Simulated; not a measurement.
## What KCdF3 (Pm-3m) distorts into

Which phase does KCdF3 (Pm-3m) fall into along its unstable mode, and how much energy does it gain?

Main program and level: unnamed code; DFT PBEsol, scalar-relativistic, plane waves, PAW; PAW set soft_1.

## Step 1: Starting point

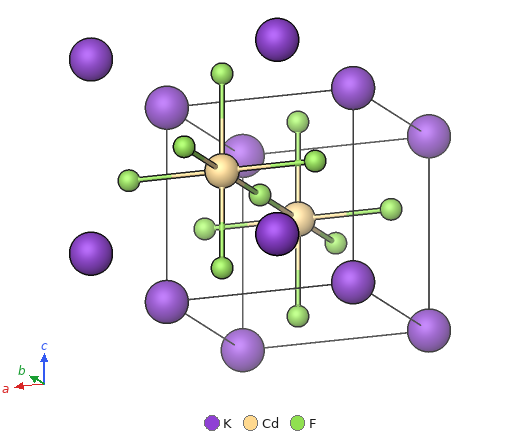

The starting structure, seen from a free direction (potassium purple, cadmium orange, fluorine green). 1×2×1 cells are drawn. Some periodic images of atoms are drawn too.

## Step 2: Phonons on a q mesh

The cell comes from relaxations at this level that are not shown. Stability and thermal properties need the whole zone. Linear response on a 4×4×4 q mesh gives force constants as far as a supercell of that size would, and the tensors from the zone-centre run are typed in so that the long-range dipole term is interpolated apart.

Input file input.yaml:

```yaml
crystal:
  lattice:
    - [4.3853585298, 0.0, 0.0]
    - [0.0, 4.3853585298, 0.0]
    - [0.0, 0.0, 4.3853585298]
  atoms:
    - { symbol: K, position: [0.0, 0.0, 0.0] }
    - { symbol: Cd, position: [0.5, 0.5, 0.5] }
    - { symbol: F, position: [0.0, 0.5, 0.5] }
    - { symbol: F, position: [0.5, 0.0, 0.5] }
    - { symbol: F, position: [0.5, 0.5, 0.0] }
kpoints:
  mp_grid: { grid: [8, 8, 8] }
hamiltonian:
  xc: pbesol
  pseudopotentials: { kind: paw, paw: { folder: soft_1 }, xc_functional: pbe }
scf:
  occupations: { method: fixed }
output:
  eigenvalues: true
phonons:
  method: dfpt
  qmesh: [4, 4, 4]
  temperatures: { t_max: 1000, t_step: 50 }
  qpath:
    path:
      - [[0.0, 0.0, 0.0], [0.0, 0.5, 0.0], [0.5, 0.5, 0.0], [0.0, 0.0, 0.0], [0.5, 0.5, 0.5], [0.0, 0.5, 0.0]]
      - [[0.5, 0.5, 0.5], [0.5, 0.5, 0.0]]
    npoints: 10
  non_analytic_term:
    high_frequency_dielectric_tensor: [[2.3682, 0.0, 0.0], [0.0, 2.3682, 0.0], [0.0, 0.0, 2.3682]]
    born_effective_charges:
      - { species: K, tensor: [[1.1973, 0.0, 0.0], [0.0, 1.1973, 0.0], [0.0, 0.0, 1.1973]] }
      - { species: Cd, tensor: [[2.324, 0.0, 0.0], [0.0, 2.324, 0.0], [0.0, 0.0, 2.324]] }
      - { species: F, tensor: [[-1.7887, 0.0, 0.0], [0.0, -0.8663, 0.0], [0.0, 0.0, -0.8663]] }
      - { species: F, tensor: [[-0.8663, 0.0, 0.0], [0.0, -1.7887, 0.0], [0.0, 0.0, -0.8663]] }
      - { species: F, tensor: [[-0.8663, 0.0, 0.0], [0.0, -0.8663, 0.0], [0.0, 0.0, -1.7887]] }
    source: "zone-centre run at this cell"
```

Started as:

```console
> dft run input.yaml --threads 4 --pin off --max-ram 10240MiB --backend cpu --events-out ev --progress --plain --runs-dir out
```

Numbers of over 12 decimals in the logs are rounded to 6 here.

Output:

```text
Engine: dft, aarch64-unknown-linux-gnu
Pseudopotentials: kind: paw
Pseudopotential: K, paw, valence charge 9, recommended cutoff 420 eV (normal), soft_1/K.paw
Pseudopotential: Cd, paw, valence charge 20, recommended cutoff 420 eV (normal), soft_1/Cd.paw
Pseudopotential: F, paw, valence charge 7, recommended cutoff 420 eV (normal), soft_1/F.paw
Functional definition: PBEsol
  exchange = pbesol_x
  correlation = pbesol_c
Crystal: 5 atoms, lattice volume = 84.336 Å³
Basis set: ecut = 420 eV, 1647 PW (Γ), exchange–correlation on 60×60×60 points (8 copies of the dense FFT grid, shifted against one another)
Bands: 30, of which v1, the nominal top of the filled ones, is band 25 counted from 1 (24 counted from 0)
Symmetry: 48 space group operations
k-points: 35 of 512
Non-local potential: K, projectors of the file, l = 0: 3, l = 1: 2, l = 2: 2
Non-local potential: Cd, projectors of the file, l = 0: 3, l = 1: 2, l = 2: 2, l = 3: 1
Non-local potential: F, projectors of the file, l = 0: 2, l = 1: 2, l = 2: 1
PAW form: soft (Blöchl's): semilocal exchange-correlation on the pseudo side does not see the compensation charge
PAW frozen core: K, regenerated for the run's functional, and the local potential with it (the file was generated under x = pbe(κ = 0.804, μ = 0.219515), c = pbe(β = 0.066725))
PAW frozen core: Cd, regenerated for the run's functional, and the local potential with it (the file was generated under x = pbe(κ = 0.804, μ = 0.219515), c = pbe(β = 0.066725))
PAW frozen core: F, regenerated for the run's functional, and the local potential with it (the file was generated under x = pbe(κ = 0.804, μ = 0.219515), c = pbe(β = 0.066725))
PAW one-centre angular grid: K, 110 points (default); XC on 64 Gauss nodes
PAW one-centre angular grid: Cd, 590 points (default); XC on 64 Gauss nodes
PAW one-centre angular grid: F, 110 points (default); XC on 64 Gauss nodes
Initial density: superposition of atomic densities (chi_scale 0.1, normalization cell, long waves kept (reshape's long-wave potential 0.00 eV rms))
Initial wavefunctions: pseudopotential atomic-orbital guess
Functional: x = pbesol(κ = 0.804, μ = 0.123457), c = pbesol(β = 0.046)
SCF iter   1: F=—  HF=-12114.354701 eV  |F-HF|=—  |Δ(HF+E_count)|=         —  Δρ=2.08e-1  dr2=3.07e1  ethr=3.10e-3  ⟨swp⟩=4.4  Hψ=3814  notcnv=0  defer=66
preconditioner: auto → Resta (q_TF=auto, 2.501 Å⁻¹)  ε∞=3.9  [insulator: Δε(μ)=0.662 eV  Ē_g=14.906 eV  n_scr=26 (ndim 8)  ℏωp=25.6 eV  f_vac=0.069  ε∞_Penn≈3.9]
SCF iter   2: F=—  HF=-12105.863084 eV  |F-HF|=—  |Δ(HF+E_count)|=    8.49e0  Δρ=7.21e-2  dr2=2.54e0  ethr=3.10e-3  ⟨swp⟩=3.9  Hψ=2828  notcnv=0  defer=92
SCF iter   3: F=—  HF=-12105.263606 eV  |F-HF|=—  |Δ(HF+E_count)|=   5.99e-1  Δρ=2.21e-2  dr2=4.88e-1  ethr=3.10e-3  ⟨swp⟩=2.0  Hψ=2146  notcnv=0  defer=59
SCF iter   4: F=—  HF=-12105.118534 eV  |F-HF|=—  |Δ(HF+E_count)|=   1.45e-1  Δρ=5.98e-3  dr2=4.24e-2  ethr=9.76e-4  ⟨swp⟩=2.7  Hψ=1912  notcnv=0  defer=92
SCF iter   5: F=—  HF=-12105.114991 eV  |F-HF|=—  |Δ(HF+E_count)|=   3.54e-3  Δρ=2.08e-3  dr2=3.58e-3  ethr=8.47e-5  ⟨swp⟩=2.3  Hψ=1926  notcnv=0  defer=97
SCF iter   6: F=—  HF=-12105.116637 eV  |F-HF|=—  |Δ(HF+E_count)|=   1.65e-3  Δρ=5.35e-4  dr2=1.77e-4  ethr=7.16e-6  ⟨swp⟩=2.9  Hψ=1862  notcnv=0  defer=99
SCF iter   7: F=—  HF=-12105.116761 eV  |F-HF|=—  |Δ(HF+E_count)|=   1.24e-4  Δρ=6.42e-5  dr2=2.67e-6  ethr=3.53e-7  ⟨swp⟩=2.0  Hψ=1916  notcnv=0  defer=97
SCF iter   8: F=—  HF=-12105.116769 eV  |F-HF|=—  |Δ(HF+E_count)|=   8.22e-6  Δρ=1.22e-5  dr2=1.14e-7  ethr=5.35e-9  ⟨swp⟩=2.0  Hψ=1698  notcnv=0  defer=55
SCF iter   9: F=—  HF=-12105.116770 eV  |F-HF|=—  |Δ(HF+E_count)|=   5.94e-7  Δρ=2.20e-6  dr2=4.76e-9  ethr=2.29e-10  ⟨swp⟩=2.0  Hψ=1733  notcnv=0  defer=66
SCF iter  10: F=—  HF=-12105.116770 eV  |F-HF|=—  |Δ(HF+E_count)|=   2.54e-8  Δρ=5.39e-7  dr2=3.54e-10  ethr=9.53e-12  ⟨swp⟩=2.0  Hψ=1695  notcnv=0  defer=71
SCF iter  11: F=—  HF=-12105.116770 eV  |F-HF|=—  |Δ(HF+E_count)|=  6.44e-10  Δρ=3.55e-7  dr2=7.73e-11  ethr=1.00e-12  ⟨swp⟩=2.0  Hψ=1625  notcnv=0  defer=71
SCF iter  12: F=-12105.116770 eV  HF=-12105.116770 eV  |F-HF|=3.64e-12  |Δ(HF+E_count)|=  1.46e-11  Δρ=8.08e-8  dr2=4.75e-12  ethr=1.00e-12  ⟨swp⟩=10.8  Hψ=5961  notcnv=0
SCF 1 converged in 12 iterations: F = -12105.116770 eV  dr2 = 4.75e-12
  greatest PAW one-centre occupation: 1.000 electrons in one spin orbital (limit 2), on the Cd atom at site 1 (counted from 0), in its partial waves of l = 1
NSCF: frozen V_eff on 35 k-points
NSCF: frozen V_eff on 125 k-points
DFPT response loops at q = (0, 0, 0) (fractional): preconditioner auto → none (the input reference at scf.mixing.eps_inf says where Resta's filter doesn't serve); β = 0.50; Broyden in place of MSR1
NSCF: frozen V_eff on 400 k-points
DFPT response loops at q = (0, 0, 0.25) (fractional): mixed as the last ones told, above
NSCF: frozen V_eff on 250 k-points
DFPT response loops at q = (0, 0, -0.5) (fractional): mixed as the last ones told, above
NSCF: frozen V_eff on 640 k-points
DFPT response loops at q = (0, 0.25, 0.25) (fractional): mixed as the last ones told, above
NSCF: frozen V_eff on 400 k-points
DFPT response loops at q = (0, 0.25, -0.5) (fractional): mixed as the last ones told, above
NSCF: frozen V_eff on 250 k-points
DFPT response loops at q = (0, -0.5, -0.5) (fractional): mixed as the last ones told, above
NSCF: frozen V_eff on 1024 k-points
DFPT response loops at q = (0.25, 0.25, 0.25) (fractional): mixed as the last ones told, above
NSCF: frozen V_eff on 640 k-points
DFPT response loops at q = (0.25, 0.25, -0.5) (fractional): mixed as the last ones told, above
NSCF: frozen V_eff on 400 k-points
DFPT response loops at q = (0.25, -0.5, -0.5) (fractional): mixed as the last ones told, above
NSCF: frozen V_eff on 250 k-points
DFPT response loops at q = (-0.5, -0.5, -0.5) (fractional): mixed as the last ones told, above
SCF converged after 12 iterations
Free energy (F): -12105.116770 eV
Harris-Foulkes:  -12105.116770 eV  (|F-HF|=3.64e-12)
Internal energy: -12105.116770 eV  (E = F + TS)
E sigma→0 (E₀):  -12105.116770 eV
Fermi energy:    3.943391 eV
--- Per-component energies (eV) ---
  E_band       = -697.681806
  E_kinetic    = 1286.147212
  E_local      = -6505.914962  (includes V_loc(G=0)·N_el)
  E_nonlocal   = 402.929763
  E_hartree    = 2789.877393
  E_xc         = -516.046956
  E_vxc        = -652.458316  (∫ρ·V_xc dr)
  E_paw        = -5388.352051  (= ΣΔE_a)
  E_vpaw       = -808.142396  (= ΣTr[D̂ρ^β])
  E_aug_tail   = 0.002202  (compensation charges beyond the density's cutoff)
  E_ewald      = -4174.336546
  E_core_change = 0.577174  (= ΣΔE_core)
  E_smearing   = -0.000000  (= −TS)
  E_closure    = -0.000000  (closes the sum)
  Σ components = -12105.116770   (vs F -12105.116770, Δ=0.00e0)
--- Band table (eV; the first three rows and the last of 35) ---
  k-point 0: bands = [... 21 lower, 2.1032, 2.1631, 2.1631, 2.1631, 6.9032, 12.1362, 12.1362, 12.5074, ... 1 higher]
  k-point 1: bands = [... 21 lower, 2.1114, 2.1256, 2.1738, 2.1738, 7.1701, 12.1583, 12.2339, 12.5995, ... 1 higher]
  k-point 2: bands = [... 21 lower, 2.1096, 2.1096, 2.2236, 2.2236, 7.8869, 11.8975, 12.4788, 13.1197, ... 1 higher]
  k-point 34: bands = [... 21 lower, 2.5232, 2.5232, 3.9434, 3.9434, 11.5804, 11.5804, 11.5804, 12.7265, ... 1 higher]
--- Phonons (Γ-DFPT): 4 representative perturbations + reference (Σ response iterations 13) ---
  ASR residual: 2.261e-4 → 0.000e0 eV/Å²; symmetrization residual: 8.838e-6 eV/Å²
  ASR residual per site (eV/Å²): 3.64e-5 1.31e-5 2.26e-4 2.26e-4 2.26e-4
  Γ frequencies (cm⁻¹): -42.28 -42.28 -42.28 0.00 0.00 0.00 33.47 33.47 33.47 124.46 124.46 124.46 426.91 426.91 426.91
--- Phonons (arbitrary-q DFPT): 10 irreducible q on the 4×4×4 mesh ---
  q = [0.0000, 0.0000, 0.0000] (star 1, of the zone-centre solve; hermiticity 1.56e-6, symmetrization 1.21e-11): -42.28 -42.28 -42.28 -0.00 0.00 0.00 33.47 33.47 33.47 124.46 124.46 124.46 426.91 426.91 426.91
  q = [0.0000, 0.0000, 0.2500] (star 6, 9 solved perturbations in 1560 linear systems a pass and spin channel, the states on 200 of 512 k-point pairs; hermiticity 7.22e-7, symmetrization 1.57e-12): -37.55 -37.55 17.76 17.76 49.64 56.79 56.79 81.76 116.87 116.87 119.38 195.73 426.49 426.49 469.61
  q = [0.0000, 0.0000, -0.5000] (star 3, 9 solved perturbations in 975 linear systems a pass and spin channel, the states on 125 of 512 k-point pairs; hermiticity 1.05e-6, symmetrization 7.88e-12): -30.99 -30.99 14.69 14.69 61.44 88.97 88.97 97.93 97.93 104.79 136.70 220.14 426.08 426.08 451.20
  q = [0.0000, 0.2500, 0.2500] (star 12, 9 solved perturbations in 2460 linear systems a pass and spin channel, the states on 320 of 512 k-point pairs; hermiticity 1.07e-6, symmetrization 1.31e-13): -59.05 -38.51 -28.76 42.40 45.03 58.50 80.86 103.01 109.93 123.14 161.42 195.86 385.31 426.08 484.88
  q = [0.0000, 0.2500, -0.5000] (star 12, 15 solved perturbations on 200 of 512 k-point pairs; hermiticity 8.73e-7, symmetrization 8.70e-13): -72.36 -32.29 -8.08 10.55 45.52 83.50 93.02 93.35 113.36 155.04 163.66 213.23 364.90 425.66 480.86
  q = [0.0000, -0.5000, -0.5000] (star 3, 9 solved perturbations in 975 linear systems a pass and spin channel, the states on 125 of 512 k-point pairs; hermiticity 8.99e-7, symmetrization 7.63e-13): -96.57 -45.85 -45.85 34.26 75.39 75.39 77.22 118.77 118.77 176.73 201.36 201.36 326.59 425.24 485.15
  q = [0.2500, 0.2500, 0.2500] (star 8, 4 solved perturbations in 1376 linear systems a pass and spin channel, the states on 512 of 512 k-point pairs; hermiticity 6.26e-7, symmetrization 2.13e-12): -64.21 -52.37 -52.37 4.14 4.14 57.53 116.72 116.72 124.65 156.93 156.93 194.59 384.78 384.78 498.27
  q = [0.2500, 0.2500, -0.5000] (star 12, 9 solved perturbations in 2460 linear systems a pass and spin channel, the states on 320 of 512 k-point pairs; hermiticity 7.52e-7, symmetrization 2.81e-12): -77.52 -64.05 -51.10 -22.64 20.03 45.08 118.14 138.19 147.65 155.51 169.12 206.74 355.53 384.24 498.75
  q = [0.2500, -0.5000, -0.5000] (star 6, 9 solved perturbations in 1560 linear systems a pass and spin channel, the states on 200 of 512 k-point pairs; hermiticity 6.41e-7, symmetrization 9.06e-13): -97.10 -70.40 -70.40 3.51 3.51 21.78 137.45 150.74 150.74 174.29 195.53 195.53 326.51 372.27 503.16
  q = [-0.5000, -0.5000, -0.5000] (star 1, 4 solved perturbations in 350 linear systems a pass and spin channel, the states on 125 of 512 k-point pairs; hermiticity 8.11e-10, symmetrization 7.77e-12): -97.64 -97.64 -97.64 -20.06 -20.06 -20.06 172.38 172.38 172.38 184.52 184.52 184.52 326.42 326.42 508.67
  sum rule: each row above includes the acoustic sum rule's correction from the zone centre's row sums; it moved no ω² by more than (1.80 cm⁻¹)²
  mesh force constants: q→R imaginary residual 7.19e-19; ASR residual 2.261e-4 → 0.000e0 eV/Å²; symmetrization residual 1.243e-14 eV/Å²
  interpolated dispersion: 63 rows × 15 modes
  density of states and harmonic sums: on the 16×16×16 q-mesh, interpolated from the force constants of a 4×4×4 supercell (with the dipole–dipole term of supplied tensors)
  largest difference from the sums on the solved wave vectors: F 1.30e-1 eV, S 1.47e-4 and C_V 1.79e-5 eV/K
  zero-point energy: 0.137848 eV/cell   skipped modes (ω ≤ 0): 551, of them read as no rigid motion or as one in doubt: 548 (3.341e0 modes/cell left out, lowest -97.64 cm⁻¹)   left out of the sums: 2.23e-1 of the cell's modes: C_V's classical limit lies that fraction below 3 k_B per atom; for a crystal, a wire or a layer, F and S can be off by more, and a phonons.interpolated_qmesh denser along its periods is the remedy for the sampling
```

Wall time 14 min (4 threads of Arm Neoverse V1, shared host); peak memory 2.9 GiB; 57 min of CPU time.

Reading the cycles: dr2 is the Hartree energy of the density residual (eV), the measure of convergence; HF is the Harris–Foulkes estimate of the energy, which meets the free energy F at convergence.

Numbers from this step:

```
gap on the k-mesh                                       : 2.960 eV
volume per atom                                         : 16.87 Å³
sum-rule residual before enforcement                    : 2.26e-4 eV/Å²
lowest frequency on the path                            : -97.64 cm⁻¹
point group                                             : m-3m
highest frequency on the path or at a solved wavevector : 508.7 cm⁻¹
highest optical mode at the zone centre (no LO-TO term) : 426.9 cm⁻¹
lowest optical zone-centre mode                         : -42.28 cm⁻¹
lowest mode on the q mesh (acoustic modes at Γ apart)   : -97.64 cm⁻¹
```

Frequencies (cm⁻¹) solved at each irreducible wavevector; negative means imaginary. Frequencies by wavevector, by row:

```
q in reciprocal lattice units  star  mode 1  mode 2  mode 3  mode 4  mode 13  mode 14  mode 15
                        0 0 0     1   -42.3   -42.3   -42.3       0    426.9    426.9    426.9
                     0 0 0.25     6   -37.5   -37.5    17.8    17.8    426.5    426.5    469.6
                     0 0 -0.5     3     -31     -31    14.7    14.7    426.1    426.1    451.2
                  0 0.25 0.25    12     -59   -38.5   -28.8    42.4    385.3    426.1    484.9
                  0 0.25 -0.5    12   -72.4   -32.3    -8.1    10.6    364.9    425.7    480.9
                  0 -0.5 -0.5     3   -96.6   -45.9   -45.9    34.3    326.6    425.2    485.1
               0.25 0.25 0.25     8   -64.2   -52.4   -52.4     4.1    384.8    384.8    498.3
               0.25 0.25 -0.5    12   -77.5     -64   -51.1   -22.6    355.5    384.2    498.8
               0.25 -0.5 -0.5     6   -97.1   -70.4   -70.4     3.5    326.5    372.3    503.2
               -0.5 -0.5 -0.5     1   -97.6   -97.6   -97.6   -20.1    326.4    326.4    508.7
```

Interpolated from a 4×4×4 q mesh, with the LO-TO term (at Γ the limit along the path; where Γ stands inside the path, tables give the limit on arrival). The phonon branches at the labelled points (cm⁻¹):

```
    point  branch 1  branch 2  branch 3  branch 4  branch 12  branch 13  branch 14  branch 15
        Γ       -42       -42         0         0        185        427        427        485
        X       -31       -31        15        15        220        426        426        451
        M       -97       -46       -46        34        201        327        425        485
        Γ       -42       -42         0         0        185        427        427        485
        R       -98       -98       -98       -20        184        326        326        509
        X       -31       -31        15        15        220        426        426        451
jump to R       -98       -98       -98       -20        184        326        326        509
        M       -97       -46       -46        34        201        327        425        485
```

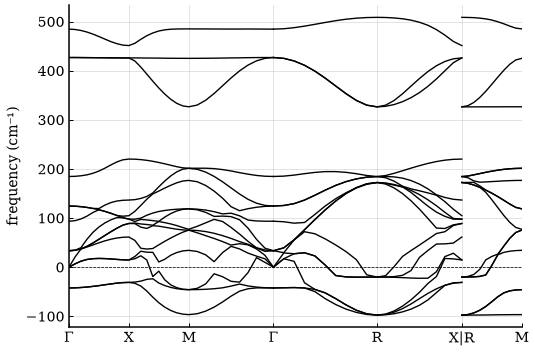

Phonon branches along the path.

Symmetry leaves 10 wavevectors to solve. The lowest mode among them, the acoustic zeros apart, lies at q = (-0.5, -0.5, -0.5) and is imaginary, 97.6i cm⁻¹, so the energy falls along it.

## Step 3: The mode frozen in, largest atomic shift 0 Å

The mode followed lies at q = (0, -0.5, -0.5) with frequency 96.6i cm⁻¹, one of the unstable modes though not the softest. At small amplitude the distorted cell has space group no. 127 by a symmetry search on the positions. The undistorted cell that holds it gives the zero of energy on the same k mesh.

System of this step: KCdF3. The structure is cubic, space group Pm-3m (No. 221). Conventional cell: a = 4.385 Å, b = 4.385 Å, c = 4.385 Å, α = 90.00°, β = 90.00°, γ = 90.00°. Nearest to K lie 12 F at 3.10 Å. Nearest to Cd lie 6 F at 2.19 Å. Nearest to F lie 2 Cd at 2.19 Å and 4 K at 3.10 Å. Nearest to F lie 2 Cd at 2.19 Å and 4 K at 3.10 Å. Farther neighbours and most contacts between anions are not listed.

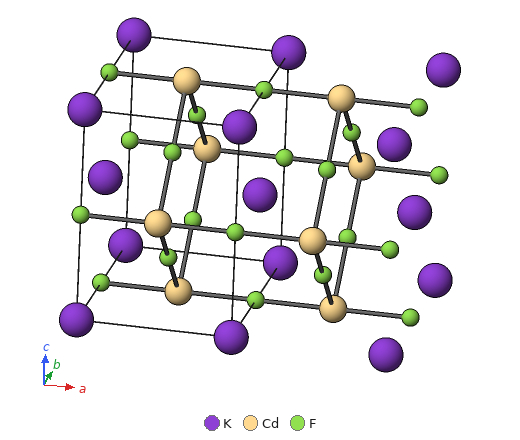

The cell of this step (potassium purple, cadmium orange, fluorine green). 2×1×1 cells are drawn. Some periodic images of atoms are drawn too.

Input file input.yaml:

```yaml
crystal:
  lattice:
    - [-4.3853585298, 0.0, 0.0]
    - [0.0, -4.3853585298, -4.3853585298]
    - [0.0, -4.3853585298, 4.3853585298]
  atoms:
    - { symbol: K, position: [1.0, 0.5, 0.5] }
    - { symbol: K, position: [1.0, 0.0, 0.0] }
    - { symbol: Cd, position: [0.5, 0.0, 0.5] }
    - { symbol: Cd, position: [0.5, 0.5, 0.0] }
    - { symbol: F, position: [0.0, 0.0, 0.5] }
    - { symbol: F, position: [0.0, 0.5, 0.0] }
    - { symbol: F, position: [0.5, 0.25, 0.75] }
    - { symbol: F, position: [0.5, 0.75, 0.25] }
    - { symbol: F, position: [0.5, 0.25, 0.25] }
    - { symbol: F, position: [0.5, 0.75, 0.75] }
kpoints:
  mp_grid: { grid: [6, 4, 4] }
hamiltonian:
  xc: pbesol
  pseudopotentials: { kind: paw, paw: { folder: soft_1 }, xc_functional: pbe }
scf:
  occupations: { method: gaussian, width: 0.02 }
output:
  forces: true
  stress: true
  eigenvalues: true
```

Output:

```text
[...]
Crystal: 10 atoms, lattice volume = 168.673 Å³
Basis set: ecut = 420 eV, 3299 PW (Γ), exchange–correlation on 60×90×90 points (8 copies of the dense FFT grid, shifted against one another)
Bands: 60, of which v1, the nominal top of the filled ones, is band 50 counted from 1 (49 counted from 0)
Symmetry: 32 space group operations
[...]
k-points: 24 of 96
[...]
k-point 0: bands = [... 46 lower, 2.2591, 2.2591, 2.5126, 3.9420, 6.9032, 10.8304, 12.1361, 12.1361, ... 4 higher]
  k-point 1: bands = [... 46 lower, 2.2440, 2.2975, 2.4266, 3.5958, 7.4128, 10.0604, 12.1324, 12.2581, ... 4 higher]
  k-point 2: bands = [... 46 lower, 2.2329, 2.2329, 2.8326, 2.8326, 8.6319, 8.6319, 12.2331, 12.2331, ... 4 higher]
  k-point 23: bands = [... 46 lower, 2.5126, 2.5126, 3.9420, 3.9420, 10.8304, 10.8304, 12.4954, 12.4954, ... 4 higher]
[key lines of the parts left out:]
SCF converged after 10 iterations
Free energy (F): -24210.233721 eV
Fermi energy:    5.423307 eV
P = ⅓ Tr σ = 0.0043 GPa (0.043 kbar)
```

It took 5 s on 4 threads; peak memory 0.6 GiB.

Numbers from this step:

```
pressure                         : 0.004294 GPa
energy from the undistorted cell : 0 meV/atom
```

At this level the gap is 2.96 eV on the k-mesh of the self-consistent run, which can miss the band edges.

[end of part 1 of 2]

[Logs are printed without paths, hosts, clocks, repeated set-up lines and the standing remarks that a program may print on its own settings, such as how far it seeks lower states.]

[Hosts, paths, dates, database ids (printed as entryN), source tags and the programs' standing remarks are cut or masked in the printed files.]
